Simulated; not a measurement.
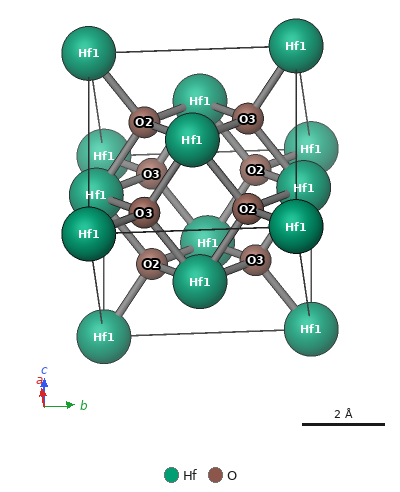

Fig. 1: The structure as given in the input (ball-and-stick view of the cell 4 times as large as that of the calculation, set on its symmetry axes, seen at an oblique angle; atoms are numbered from 1 in the order of the input).

## HfO2: field-gradient calculation

The run: field-gradient calculation of HfO2 (3 atoms in the cell). Method and program: DFT, PBE, plane waves, PAW, no spin polarisation.

Figures and captions count atoms from 1; the log counts them from 0 in places.

### Log
```
Warning: basis.ecutwfc = 200.00368890801178 eV is below the records' recommended 420 eV, and the density's cutoff is lower with it unless basis.ecutrho_ratio is high enough to keep the records' density cutoff: compare with a run at a higher cutoff
Hf: output.efg is read without spin–orbit coupling, which moves field gradients at and beside such atoms by some per cent and up to a factor of two; PAW files take it under magnetization.noncollinear and magnetization.spin_orbit
Engine: dft, x86_64-unknown-linux-gnu
Pseudopotentials: kind: paw
Pseudopotential: Hf, paw, valence charge 26, recommended cutoff 420 eV (normal), Hf.paw
Pseudopotential: O, paw, valence charge 6, recommended cutoff 420 eV (normal), O.paw
Functional definition: PBE
  parameter kappa = 0.804
  parameter beta = 0.06672455060314922
  exchange = pbe_x(kappa = kappa, mu = beta*pi^2/3)
  correlation = pbe_c(beta = beta)
Crystal: 3 atoms, lattice volume = 33.456 Å³
Basis set: ecut = 200.00368890801178 eV, 181 PW (Γ), exchange–correlation on 36×36×36 points (8 copies of the dense FFT grid, shifted against one another)
Bands: 23, of which v1, the nominal top of the filled ones, is band 19 counted from 1 (18 counted from 0)
Symmetry: 48 space group operations
Space group: Fm-3m (ITA 225), of the structure as read, at distance tolerance 3.2e-5 Å
k-points: 3 of 8
Non-local potential: Hf, projectors of the file, l = 0: 3, l = 1: 2, l = 2: 2, l = 3: 3
Non-local potential: O, projectors of the file, l = 0: 2, l = 1: 2, l = 2: 1
PAW form: soft (Blöchl's): semilocal exchange-correlation on the pseudo side does not see the compensation charge
PAW one-centre angular grid: Hf, 590 points (default); XC on 64 Gauss nodes
PAW one-centre angular grid: O, 110 points (default); XC on 64 Gauss nodes
Initial density: superposition of atomic densities (neutral atoms: chi_scale 0, normalization atom), corrected by the library's trained network
Initial wavefunctions: pseudopotential atomic-orbital guess
Functional: x = pbe(κ = 0.804, μ = 0.2195149727645171), c = pbe(β = 0.06672455060314922)
SCF iter   1: F=—  HF=-16845.570764 eV  |F-HF|=—  |Δ(HF+E_count)|=         —  Δρ=1.39e-1  dr2=2.36e0  ethr=1.77e-3  ⟨swp⟩=3.7  Hψ=243  notcnv=0
preconditioner: auto → none  [insulator: Δε(μ)=2.329 eV  Ē_g=18.028 eV  σ=0.020 eV  W_gap=1.00  n_scr=14 (ndim 8)  ℏωp=38.5 eV  f_vac=0.070  D(μ)=0.00/eV (n_scr^D=0)  ε∞_Penn≈5.6]
SCF iter   2: F=—  HF=-16843.626916 eV  |F-HF|=—  |Δ(HF+E_count)|=    1.94e0  Δρ=4.37e-2  dr2=3.27e-1  ethr=1.77e-3  ⟨swp⟩=2.0  Hψ=162  notcnv=0
SCF iter   3: F=—  HF=-16843.442594 eV  |F-HF|=—  |Δ(HF+E_count)|=   1.84e-1  Δρ=2.57e-2  dr2=1.01e-1  ethr=8.61e-4  ⟨swp⟩=2.0  Hψ=138  notcnv=0
SCF iter   4: F=—  HF=-16843.405550 eV  |F-HF|=—  |Δ(HF+E_count)|=   3.70e-2  Δρ=6.42e-3  dr2=1.06e-2  ethr=2.65e-4  ⟨swp⟩=2.0  Hψ=134  notcnv=0
SCF iter   5: F=—  HF=-16843.403033 eV  |F-HF|=—  |Δ(HF+E_count)|=   2.52e-3  Δρ=5.38e-4  dr2=5.17e-5  ethr=2.78e-5  ⟨swp⟩=2.0  Hψ=116  notcnv=0
SCF iter   6: F=—  HF=-16843.398259 eV  |F-HF|=—  |Δ(HF+E_count)|=   4.77e-3  Δρ=5.62e-5  dr2=6.32e-7  ethr=1.36e-7  ⟨swp⟩=2.0  Hψ=122  notcnv=0
SCF iter   7: F=-16843.398259 eV  HF=-16843.398259 eV  |F-HF|=1.18e-8  |Δ(HF+E_count)|=   1.05e-7  Δρ=1.23e-5  dr2=3.15e-8  ethr=2.63e-10  ⟨swp⟩=5.0  Hψ=269  notcnv=0
SCF 1 converged in 7 iterations: F = -16843.398259 eV  dr2 = 3.15e-8
  greatest PAW one-centre occupation: 1.022 electrons in one spin orbital (limit 2), on the Hf atom at site 0 (counted from 0), in its partial waves of l = 1
```

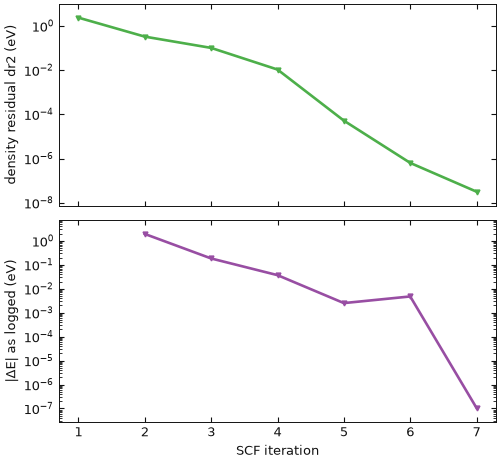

Fig. 2: Convergence of the self-consistent field: density residual dr2 and size of the energy change against the SCF iteration. The residual falls at every step.

```
SCF converged after 7 iterations
Free energy (F): -16843.398259 eV
Harris-Foulkes:  -16843.398259 eV  (|F-HF|=1.18e-8)
Internal energy: -16843.398259 eV  (E = F + TS)
E sigma→0 (E₀):  -16843.398259 eV
Fermi energy:    17.553841 eV
--- Per-component energies (eV) ---
  E_band       = -63.526117
  E_kinetic    = 811.668184
  E_local      = -5784.853807  (includes V_loc(G=0)·N_el)
  E_nonlocal   = -1106.108459
  E_hartree    = 2643.077091
  E_xc         = -458.890526
  E_vxc        = -469.158677  (∫ρ·V_xc dr)
  E_paw        = -7306.225100  (= ΣΔE_a)
  E_vpaw       = 1198.732013  (= ΣTr[D̂ρ^β])
  E_aug_tail   = 0.041515  (compensation charges beyond the density's cutoff)
  E_ewald      = -5642.107159
  E_smearing   = -0.000000  (= −TS)
  E_closure    = 0.000000  (closes the sum)
  Σ components = -16843.398259   (vs F -16843.398259, Δ=0.00e0)
--- Forces (eV/Å), atoms counted from 1 ---
  atom   1  Hf    -0.00000000     0.00000000     0.00000000
  atom   2  O      0.00000000     0.00000000     0.00000000
  atom   3  O     -0.00000000     0.00000000     0.00000000
  max |Σ_I F_I| component: 4.63e-18 eV/Å
--- Stress (GPa, compression-positive) ---
       10.644782       0.000000      -0.000000
       -0.000000      10.644782       0.000000
       -0.000000       0.000000      10.644782
  P = ⅓ Tr σ = 10.6448 GPa (106.448 kbar)
--- PAW observables at the nuclei: V_zz in 10²¹ V/m², potentials from the cell's mean, atoms counted from 1 ---
  atom   1  Hf V_zz =    -0.000000   η = 0.0000   by run symmetry: forbidden   C_q = -0.0000 MHz
            electrostatic potential = -14166.898554 V   contact ρ = none
  atom   2  O  V_zz =    -0.000000   η = 0.0000   by run symmetry: forbidden   C_q = +0.0000 MHz
            electrostatic potential = -624.334708 V   contact ρ = none
  atom   3  O  V_zz =    -0.000000   η = 0.0000   by run symmetry: forbidden   C_q = +0.0000 MHz
            electrostatic potential = -624.334708 V   contact ρ = none
--- Band table (eV) ---
  k-point 0: bands = ["-47.6564", "-15.2215", "-15.2215", "-15.2215", "-3.8125", "-1.9485", "-1.1419", "-1.1419", "-1.1419", "-1.0340", "-1.0340", "-1.0340", "-0.1330", "10.8700", "10.8700", "10.8700", "15.9284", "15.9284", "15.9284", "19.2972", "19.2972", "20.7105", "26.9410"]
  k-point 1: bands = ["-47.7507", "-15.8463", "-15.5032", "-15.5032", "-2.8001", "-2.1681", "-1.4849", "-1.4849", "-1.4049", "-1.3852", "-1.3852", "-1.3805", "-1.1341", "11.3302", "11.3302", "12.3840", "12.8515", "13.8157", "13.8157", "19.7649", "19.7649", "21.8132", "24.4675"]
  k-point 2: bands = ["-47.7446", "-15.8439", "-15.5430", "-15.5430", "-2.3457", "-2.2283", "-1.4284", "-1.4284", "-1.4131", "-1.3764", "-1.3764", "-1.3670", "-1.1945", "9.0714", "11.9602", "11.9602", "14.2341", "14.2341", "16.0590", "19.0487", "20.6414", "21.4501", "23.2363"]
--- Löwdin populations: 3 sites ---
  site symbol       q [e]
     0     Hf     24.2335
     1      O      6.8333
     2      O      6.8333
  spilling = 0.002630 (of n_electrons = 38.000000)
```

### File populations.tsv
```
# site	symbol	l	j	q
# orbitals = lowdin
# n_electrons = 38.000000
# spilling = 0.002630
0	Hf	0_5S	-	1.951051
0	Hf	0_6S	-	0.366424
0	Hf	1_5P	-	5.994448
0	Hf	2_5D	-	1.933996
0	Hf	3_4F	-	13.987546
1	O	0_2S	-	1.757131
1	O	1_2P	-	5.076164
2	O	0_2S	-	1.757131
2	O	1_2P	-	5.076164
```

This output came from the following input.

### Input
```yaml
crystal:
  lattice:
    - [0.0, 2.5575, 2.5575]
    - [2.5575, 0.0, 2.5575]
    - [2.5575, 2.5575, 0.0]
  atoms:
    - { symbol: Hf, position: [0.0, 0.0, 0.0] }
    - { symbol: O, position: [0.25, 0.25, 0.25] }
    - { symbol: O, position: [0.75, 0.75, 0.75] }
kpoints:
  mp_grid: { grid: [2, 2, 2] }
scf:
  occupations: { method: fermi_dirac, width: 0.02 }
hamiltonian:
  xc: pbe
  pseudopotentials: { kind: paw, frozen_core: stored }
output:
  forces: true
  stress: true
  populations: true
  efg: { quadrupole_moments_barn: { Hf: 3.365, O: -0.02558 } }
basis:
  ecutwfc: "14.7 Ry"
```

Command:
```bash
dft run input.yaml --threads 1 --pin off --max-ram 3072MiB --backend cpu --events-out ev --progress --plain --runs-dir out
```

### Summary

```csv
quantity,value
outcome,converged
space group (tolerance 0.01 Å),Fm-3m (225)
electrons treated,38
free energy,−16843.3983 eV
Fermi energy,17.554 eV
gap on the k-point mesh,2.99 eV
pressure,10.64 GPa
field gradient V_zz (10²¹ V/m²),zero at all sites
"largest force (length of the vector), held atoms and coordinates included",under 0.001 eV/Å
hardware,"1 thread of Intel Xeon (Granite Rapids), 64 GiB of memory available, shared host"
wall time,0.6 s
peak memory,0.3 GiB
```

### Notes

Settings chosen away from the usual ones: kpoints.mp_grid.grid = [2, 2, 2], basis.ecutwfc = "14.7 Ry". These settings are looser than, or depart from, a standard set-up, so the numbers are not reference values for this system. The program warns: the cutoff is below the recommended one; the field gradients leave out spin–orbit coupling. Spin–orbit coupling is left out, which matters for Hf.
